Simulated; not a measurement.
Molecular dynamics of Si2H3ClF (part 1 of 2)

System: Si2H3ClF, multiplicity 2, SMILES F[Si]([SiH3])Cl.
Method: UKS revPBE-d3bj/def2-SVP.

The geometry comes from this level: PBE0-D4/def2-TZVP.

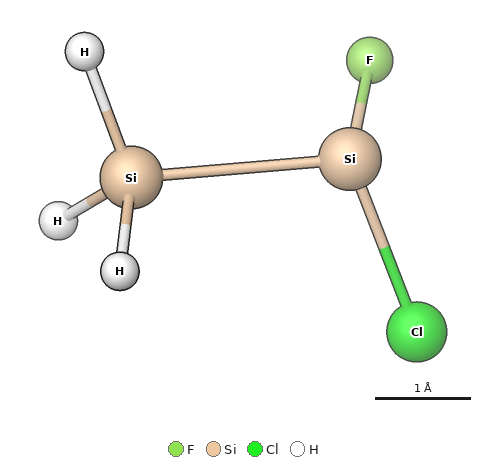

*The structure as given in the input (ball-and-stick view, seen at a tilt).*

## The input
```yaml
crystal:
  periodic: [false, false, false]
  atoms:
    - {symbol: F, position_ang: [-0.397268, -2.154197, 0.999114]}
    - {symbol: Si, position_ang: [-1.049475, -0.894513, 0.251860]}
    - {symbol: Si, position_ang: [0.534244, 0.848065, 0.105859]}
    - {symbol: Cl, position_ang: [-1.541546, -1.516112, -1.647161]}
    - {symbol: H, position_ang: [-0.126447, 1.966473, -0.612285]}
    - {symbol: H, position_ang: [0.889675, 1.270980, 1.484027]}
    - {symbol: H, position_ang: [1.752115, 0.411403, -0.627014]}
basis:
  gaussian: {orbitals: def2-SVP}
magnetization: {spin_polarized: true, initial_magnetization: 1}
hamiltonian: {xc: {name: revPBE}, dispersion: d3bj}
md: {timestep: 0.5 fs, n_steps: 50, ensemble: nve, temperature: 500, initial_velocities: maxwell_boltzmann, seed: 439}
```

Run as:
```bash
dft run in.yaml --threads 4 --pin off --events-out ev --progress --plain --max-ram 10444MiB
```

## What the program printed
```
Functional definition: revPBE
  name "revPBE"
  cite "Zhang & Yang, Phys. Rev. Lett. 80, 890 (1998) doi:10.1103/PhysRevLett.80.890"
  cite "Perdew, Burke & Ernzerhof, Phys. Rev. Lett. 77, 3865 (1996) doi:10.1103/PhysRevLett.77.3865"
  parameter kappa = 1.245
  parameter beta = 0.06672455060314922
  exchange = pbe_x(kappa = kappa, mu = beta*pi^2/3)
  correlation = pbe_c(beta = beta)
909 factors; their error is unknown
mean field evaluation 1: about -31025.4102 eV, gradient 2.3e1 eV
mean field evaluation 2: about -31017.8993 eV, gradient 5.4e1 eV
mean field evaluation 4: about -31027.4102 eV, gradient 2.3e0 eV
mean field evaluation 8: about -31027.4450 eV, gradient 4.8e-2 eV
mean field evaluation 16: about -31027.3626 eV, gradient 2.8e-5 eV
mean field -31027.36256410 eV, -1140.2345431291 hartree, gradient 2.8e-5 eV, S^2 0.752320; 0 other end points of the search recorded, 0 dependent functions left out
the calculation of the forces begins
reference -31027.36260592 eV, -1140.2345446657 hartree; 29, 28 occupied and 54, 55 virtual orbitals, 909 factors
md step     0: t =     0.00 fs  T =   500.0 K  F+E_penalty+E_count = -31027.77445215 eV  E_kin = 0.323150 eV  conserved = -31027.45130215 eV  (28 SCF iters)
these checks for a lower state are left out or cut short: starts, cluster_reference, orbital_swaps, neighbouring_geometries, increment
909 factors; their error is unknown
mean field -31027.36683490 eV, -1140.2347000780 hartree, gradient 2.2e-5 eV, S^2 0.752331; 0 other end points of the search recorded, 0 dependent functions left out
the calculation of the forces begins
reference -31027.36687672 eV, -1140.2347016148 hartree; 29, 28 occupied and 54, 55 virtual orbitals, 909 factors
md step     1: t =     0.50 fs  T =   506.1 K  F+E_penalty+E_count = -31027.77837497 eV  E_kin = 0.327070 eV  conserved = -31027.45130460 eV  (31 SCF iters)
[... from here on the SCF iterations and repeated set-up lines of each step are left out, up to the last step ...]
md step     2: t =     1.00 fs  T =   503.7 K  F+E_penalty+E_count = -31027.77680596 eV  E_kin = 0.325543 eV  conserved = -31027.45126321 eV  (31 SCF iters)
md step     3: t =     1.50 fs  T =   493.8 K  F+E_penalty+E_count = -31027.77034118 eV  E_kin = 0.319148 eV  conserved = -31027.45119275 eV  (31 SCF iters)
md step     4: t =     2.00 fs  T =   478.0 K  F+E_penalty+E_count = -31027.76004883 eV  E_kin = 0.308939 eV  conserved = -31027.45110986 eV  (31 SCF iters)
md step     5: t =     2.50 fs  T =   458.2 K  F+E_penalty+E_count = -31027.74719254 eV  E_kin = 0.296160 eV  conserved = -31027.45103300 eV  (31 SCF iters)
md step     6: t =     3.00 fs  T =   436.3 K  F+E_penalty+E_count = -31027.73295598 eV  E_kin = 0.281982 eV  conserved = -31027.45097406 eV  (31 SCF iters)
md step     7: t =     3.50 fs  T =   413.6 K  F+E_penalty+E_count = -31027.71825856 eV  E_kin = 0.267321 eV  conserved = -31027.45093766 eV  (31 SCF iters)
md step     8: t =     4.00 fs  T =   391.1 K  F+E_penalty+E_count = -31027.70368788 eV  E_kin = 0.252768 eV  conserved = -31027.45091992 eV  (31 SCF iters)
md step     9: t =     4.50 fs  T =   369.2 K  F+E_penalty+E_count = -31027.68954366 eV  E_kin = 0.238630 eV  conserved = -31027.45091320 eV  (31 SCF iters)
md step    10: t =     5.00 fs  T =   348.2 K  F+E_penalty+E_count = -31027.67594224 eV  E_kin = 0.225032 eV  conserved = -31027.45091064 eV  (30 SCF iters)
md step    11: t =     5.50 fs  T =   328.0 K  F+E_penalty+E_count = -31027.66292534 eV  E_kin = 0.212018 eV  conserved = -31027.45090692 eV  (31 SCF iters)
md step    12: t =     6.00 fs  T =   308.9 K  F+E_penalty+E_count = -31027.65053875 eV  E_kin = 0.199638 eV  conserved = -31027.45090117 eV  (31 SCF iters)
md step    13: t =     6.50 fs  T =   290.8 K  F+E_penalty+E_count = -31027.63885743 eV  E_kin = 0.187964 eV  conserved = -31027.45089374 eV  (31 SCF iters)
md step    14: t =     7.00 fs  T =   274.0 K  F+E_penalty+E_count = -31027.62797471 eV  E_kin = 0.177087 eV  conserved = -31027.45088726 eV  (31 SCF iters)
md step    15: t =     7.50 fs  T =   258.5 K  F+E_penalty+E_count = -31027.61796907 eV  E_kin = 0.167085 eV  conserved = -31027.45088372 eV  (31 SCF iters)
md step    16: t =     8.00 fs  T =   244.5 K  F+E_penalty+E_count = -31027.60887982 eV  E_kin = 0.157996 eV  conserved = -31027.45088411 eV  (30 SCF iters)
md step    17: t =     8.50 fs  T =   231.8 K  F+E_penalty+E_count = -31027.60070543 eV  E_kin = 0.149820 eV  conserved = -31027.45088554 eV  (31 SCF iters)
md step    18: t =     9.00 fs  T =   220.6 K  F+E_penalty+E_count = -31027.59344046 eV  E_kin = 0.142556 eV  conserved = -31027.45088422 eV  (29 SCF iters)
md step    19: t =     9.50 fs  T =   210.8 K  F+E_penalty+E_count = -31027.58713585 eV  E_kin = 0.136261 eV  conserved = -31027.45087446 eV  (31 SCF iters)
md step    20: t =    10.00 fs  T =   202.9 K  F+E_penalty+E_count = -31027.58197391 eV  E_kin = 0.131121 eV  conserved = -31027.45085306 eV  (31 SCF iters)
md step    21: t =    10.50 fs  T =   197.3 K  F+E_penalty+E_count = -31027.57832124 eV  E_kin = 0.127502 eV  conserved = -31027.45081958 eV  (31 SCF iters)
md step    22: t =    11.00 fs  T =   194.9 K  F+E_penalty+E_count = -31027.57673410 eV  E_kin = 0.125957 eV  conserved = -31027.45077741 eV  (31 SCF iters)
md step    23: t =    11.50 fs  T =   196.7 K  F+E_penalty+E_count = -31027.57789352 eV  E_kin = 0.127158 eV  conserved = -31027.45073551 eV  (31 SCF iters)
md step    24: t =    12.00 fs  T =   203.9 K  F+E_penalty+E_count = -31027.58246147 eV  E_kin = 0.131755 eV  conserved = -31027.45070675 eV  (31 SCF iters)
md step    25: t =    12.50 fs  T =   216.9 K  F+E_penalty+E_count = -31027.59088286 eV  E_kin = 0.140178 eV  conserved = -31027.45070467 eV  (31 SCF iters)
md step    26: t =    13.00 fs  T =   235.9 K  F+E_penalty+E_count = -31027.60318341 eV  E_kin = 0.152445 eV  conserved = -31027.45073872 eV  (31 SCF iters)
md step    27: t =    13.50 fs  T =   260.0 K  F+E_penalty+E_count = -31027.61883169 eV  E_kin = 0.168022 eV  conserved = -31027.45080951 eV  (31 SCF iters)
md step    28: t =    14.00 fs  T =   287.5 K  F+E_penalty+E_count = -31027.63672878 eV  E_kin = 0.185820 eV  conserved = -31027.45090840 eV  (31 SCF iters)
md step    29: t =    14.50 fs  T =   316.2 K  F+E_penalty+E_count = -31027.65534827 eV  E_kin = 0.204331 eV  conserved = -31027.45101728 eV  (31 SCF iters)
md step    30: t =    15.00 fs  T =   343.3 K  F+E_penalty+E_count = -31027.67300995 eV  E_kin = 0.221895 eV  conserved = -31027.45111532 eV  (31 SCF iters)
md step    31: t =    15.50 fs  T =   366.7 K  F+E_penalty+E_count = -31027.68820797 eV  E_kin = 0.237025 eV  conserved = -31027.45118285 eV  (31 SCF iters)
md step    32: t =    16.00 fs  T =   384.8 K  F+E_penalty+E_count = -31027.69990515 eV  E_kin = 0.248696 eV  conserved = -31027.45120883 eV  (31 SCF iters)
md step    33: t =    16.50 fs  T =   396.9 K  F+E_penalty+E_count = -31027.70770072 eV  E_kin = 0.256507 eV  conserved = -31027.45119335 eV  (31 SCF iters)
md step    34: t =    17.00 fs  T =   403.3 K  F+E_penalty+E_count = -31027.71183015 eV  E_kin = 0.260682 eV  conserved = -31027.45114805 eV  (31 SCF iters)
md step    35: t =    17.50 fs  T =   405.3 K  F+E_penalty+E_count = -31027.71300252 eV  E_kin = 0.261915 eV  conserved = -31027.45108758 eV  (31 SCF iters)
md step    36: t =    18.00 fs  T =   404.0 K  F+E_penalty+E_count = -31027.71215448 eV  E_kin = 0.261125 eV  conserved = -31027.45102979 eV  (31 SCF iters)
md step    37: t =    18.50 fs  T =   401.1 K  F+E_penalty+E_count = -31027.71018812 eV  E_kin = 0.259202 eV  conserved = -31027.45098638 eV  (30 SCF iters)
md step    38: t =    19.00 fs  T =   397.4 K  F+E_penalty+E_count = -31027.70778718 eV  E_kin = 0.256825 eV  conserved = -31027.45096240 eV  (31 SCF iters)
md step    39: t =    19.50 fs  T =   393.6 K  F+E_penalty+E_count = -31027.70534063 eV  E_kin = 0.254386 eV  conserved = -31027.45095496 eV  (31 SCF iters)
md step    40: t =    20.00 fs  T =   389.9 K  F+E_penalty+E_count = -31027.70297395 eV  E_kin = 0.252016 eV  conserved = -31027.45095845 eV  (31 SCF iters)
md step    41: t =    20.50 fs  T =   386.3 K  F+E_penalty+E_count = -31027.70063711 eV  E_kin = 0.249671 eV  conserved = -31027.45096572 eV  (31 SCF iters)
md step    42: t =    21.00 fs  T =   382.5 K  F+E_penalty+E_count = -31027.69820558 eV  E_kin = 0.247233 eV  conserved = -31027.45097251 eV  (31 SCF iters)
md step    43: t =    21.50 fs  T =   378.4 K  F+E_penalty+E_count = -31027.69554786 eV  E_kin = 0.244570 eV  conserved = -31027.45097769 eV  (31 SCF iters)
md step    44: t =    22.00 fs  T =   373.8 K  F+E_penalty+E_count = -31027.69254842 eV  E_kin = 0.241565 eV  conserved = -31027.45098337 eV  (32 SCF iters)
md step    45: t =    22.50 fs  T =   368.4 K  F+E_penalty+E_count = -31027.68908933 eV  E_kin = 0.238099 eV  conserved = -31027.45099054 eV  (32 SCF iters)
md step    46: t =    23.00 fs  T =   362.1 K  F+E_penalty+E_count = -31027.68502340 eV  E_kin = 0.234022 eV  conserved = -31027.45100176 eV  (32 SCF iters)
md step    47: t =    23.50 fs  T =   354.5 K  F+E_penalty+E_count = -31027.68014983 eV  E_kin = 0.229133 eV  conserved = -31027.45101639 eV  (32 SCF iters)
md step    48: t =    24.00 fs  T =   345.3 K  F+E_penalty+E_count = -31027.67422603 eV  E_kin = 0.223194 eV  conserved = -31027.45103218 eV  (32 SCF iters)
md step    49: t =    24.50 fs  T =   334.2 K  F+E_penalty+E_count = -31027.66701416 eV  E_kin = 0.215971 eV  conserved = -31027.45104319 eV  (32 SCF iters)
these checks for a lower state are left out or cut short: starts, cluster_reference, orbital_swaps, neighbouring_geometries, increment
909 factors; their error is unknown
mean field -31027.24798553 eV, -1140.2303324440 hartree, gradient 5.6e-6 eV, S^2 0.752627; 0 other end points of the search recorded, 0 dependent functions left out
the calculation of the forces begins
reference -31027.24802677 eV, -1140.2303339599 hartree; 29, 28 occupied and 54, 55 virtual orbitals, 909 factors
909 factors; their error is unknown
mean field evaluation 416: about -31027.2480 eV, gradient 1.3e-2 eV
mean field -31027.24798553 eV, -1140.2303324440 hartree, gradient 5.6e-6 eV, S^2 0.752627; 1 other end points of the search recorded, 0 dependent functions left out
the calculation of the forces begins
reference -31027.24802677 eV, -1140.2303339599 hartree; 29, 28 occupied and 54, 55 virtual orbitals, 909 factors
md step    50: t =    25.00 fs  T =   320.8 K  F+E_penalty+E_count = -31027.65836589 eV  E_kin = 0.207324 eV  conserved = -31027.45104235 eV  (30 SCF iters)
```

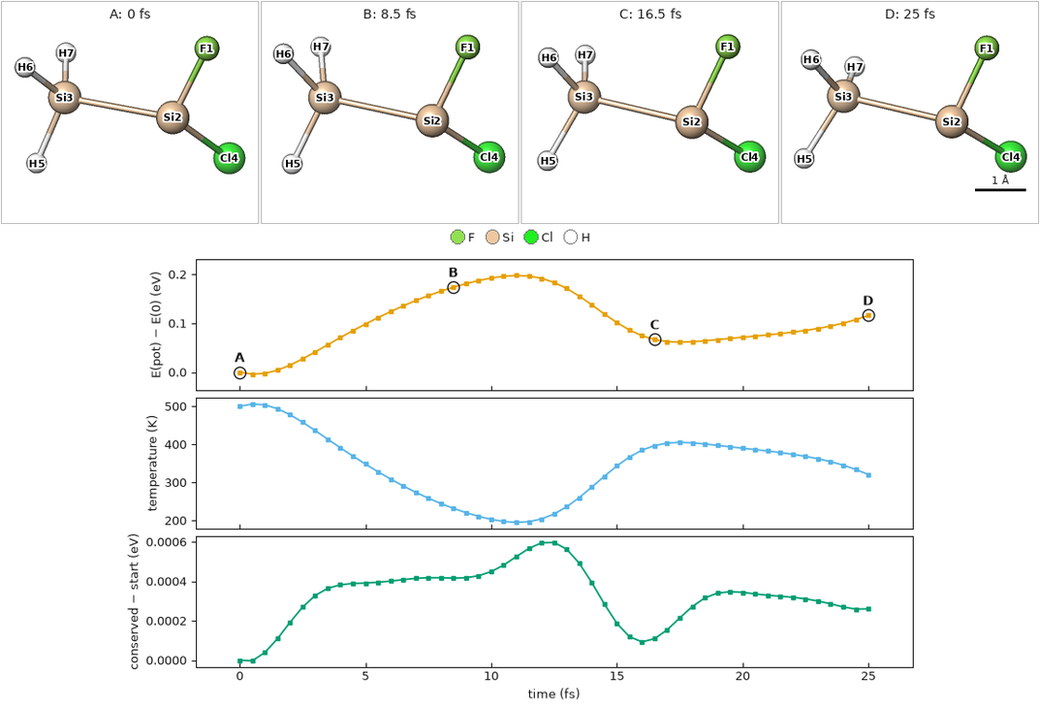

*Frames of the molecular dynamics (ball-and-stick, seen at a tilt) above the curves, on which the letters mark them.*

The trajectory kept here has 51 frames over 25 fs. The temperature starts at 500 K, ranges from 195 to 506 K and averages 354 K over the second half. The potential energy ends 0.116 eV above its first value. The conserved quantity stays within 0.0006 eV. After an unweighted best fit of the last frame on the first, the root-mean-square displacement is 0.18 Å, and H7 has moved furthest (0.29 Å).

```
Total energy: -31027.65840714 eV, -1140.2454151602 hartree
Atom 0 at    -0.359911    -2.158917     0.948569 Å, force    -0.104146     0.280337     0.236715 eV/Å
Atom 1 at    -1.135826    -0.842946     0.288758 Å, force     0.365638    -0.404804    -0.285654 eV/Å
Atom 2 at     0.571671     0.853073     0.111766 Å, force    -0.506418     0.107188     0.624158 eV/Å
Atom 3 at    -1.521041    -1.557529    -1.655086 Å, force    -0.169995     0.207460    -0.075296 eV/Å
Atom 4 at    -0.011200     2.143430    -0.383591 Å, force    -0.126967     0.021456    -0.028774 eV/Å
Atom 5 at     0.919034     1.085604     1.617184 Å, force     0.314967    -0.207780    -0.943833 eV/Å
Atom 6 at     1.545431     0.389040    -0.950133 Å, force     0.226919    -0.003856     0.472685 eV/Å
Dipole moment:     0.088987     0.384258     0.115020 e Å
```

## Trajectory as extended XYZ (Å, eV, eV/Å), 28 of the 51 frames kept, from step=0 to step=50
```
7
Properties=species:S:1:pos:R:3:forces:R:3 step=0 time_fs=0.0 energy=-31027.77445 temperature=500.0
F    -0.3973   -2.1542    0.9991    0.7142  -1.2982   0.8158
Si   -1.0495   -0.8945    0.2519   -0.7076   1.3318  -0.0659
Si    0.5342    0.8481    0.1059   -0.0869  -0.1384  -0.0164
Cl   -1.5415   -1.5161   -1.6472   -0.1579  -0.1731  -0.7080
H    -0.1264    1.9665   -0.6123   -0.1417   0.2613  -0.1699
H     0.8897    1.2710    1.4840    0.0936   0.1026   0.3128
H     1.7521    0.4114   -0.6270    0.2863  -0.0861  -0.1684
7
Properties=species:S:1:pos:R:3:forces:R:3 step=2 time_fs=1.0 energy=-31027.77681 temperature=503.7
F    -0.3946   -2.1567    0.9972    0.5872  -1.0530   0.6876
Si   -1.0549   -0.8912    0.2489   -0.5254   1.1062   0.1548
Si    0.5334    0.8477    0.1062    0.0782  -0.1134  -0.5188
Cl   -1.5397   -1.5171   -1.6441   -0.1921  -0.1943  -0.8021
H    -0.1359    1.9852   -0.6065    0.0073   0.0512  -0.0441
H     0.9275    1.2510    1.4621    0.0840   0.2102   0.6312
H     1.7844    0.4134   -0.6114   -0.0393  -0.0069  -0.1086
7
Properties=species:S:1:pos:R:3:forces:R:3 step=4 time_fs=2.0 energy=-31027.76005 temperature=478.0
F    -0.3917   -2.1598    0.9955    0.4489  -0.7886   0.5495
Si   -1.0605   -0.8876    0.2461   -0.3346   0.8595   0.3815
Si    0.5326    0.8473    0.1065    0.2552  -0.0431  -0.8749
Cl   -1.5380   -1.5181   -1.6412   -0.2244  -0.2140  -0.8913
H    -0.1453    2.0044   -0.6012    0.1510  -0.1531   0.0766
H     0.9662    1.2330    1.4461    0.0521   0.2767   0.8229
H     1.8162    0.4153   -0.5968   -0.3481   0.0625  -0.0643
7
Properties=species:S:1:pos:R:3:forces:R:3 step=6 time_fs=3.0 energy=-31027.73296 temperature=436.3
F    -0.3885   -2.1633    0.9942    0.3053  -0.5169   0.4081
Si   -1.0662   -0.8836    0.2433   -0.1421   0.6034   0.6065
Si    0.5318    0.8468    0.1064    0.4493   0.0638  -1.0060
Cl   -1.5363   -1.5192   -1.6386   -0.2544  -0.2321  -0.9746
H    -0.1533    2.0222   -0.5951    0.2698  -0.3204   0.1733
H     1.0053    1.2176    1.4379   -0.0258   0.2910   0.8411
H     1.8448    0.4179   -0.5829   -0.6020   0.1113  -0.0484
7
Properties=species:S:1:pos:R:3:forces:R:3 step=7 time_fs=3.5 energy=-31027.71826 temperature=413.6
F    -0.3869   -2.1651    0.9936    0.2332  -0.3816   0.3380
Si   -1.0690   -0.8816    0.2420   -0.0472   0.4750   0.7160
Si    0.5315    0.8466    0.1062    0.5533   0.1250  -0.9829
Cl   -1.5354   -1.5197   -1.6374   -0.2684  -0.2405  -1.0136
H    -0.1564    2.0301   -0.5915    0.3161  -0.3841   0.2090
H     1.0248    1.2109    1.4368   -0.0853   0.2796   0.7856
H     1.8571    0.4195   -0.5761   -0.7016   0.1266  -0.0522
```

Run time: the run behind this (7 atoms in its input) took 46 s (wall time) on 4 threads of Arm Neoverse V2. The host was shared with other jobs. The program was a development build.
